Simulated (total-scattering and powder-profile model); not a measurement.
# Ba₃CoSb₂O₉: G(r) from the crystal structure

Ba₃CoSb₂O₉ in the hexagonal space group P6₃/mmc, a = 5.853 Å and c = 14.445 Å. The reduced pair distribution function G(r) below was computed from this structure for X-rays, with data up to Q = 20 Å⁻¹.

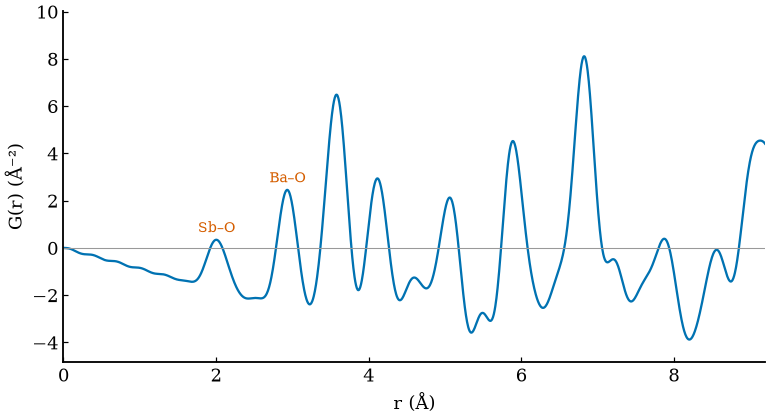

The first peak, at 2.00 Å, comes from Sb–O pairs: in the structure Sb has three O neighbours at 1.92 Å. Sb–O pairs at 2.07 Å and Co–O pairs at 2.11 Å lie under the same peak or beside it. Next come O–O pairs at 2.60 Å. With X-rays a pair counts by the product of its electrons: Ba–Ba weighs 49 times as much as O–O. Below the first distance there are no pairs, so G(r) falls along −4πρ₀r, here with ρ₀ = 0.070 atoms/Å³; the ripples on that line and between the peaks come from the cut at Q = 20 Å⁻¹.
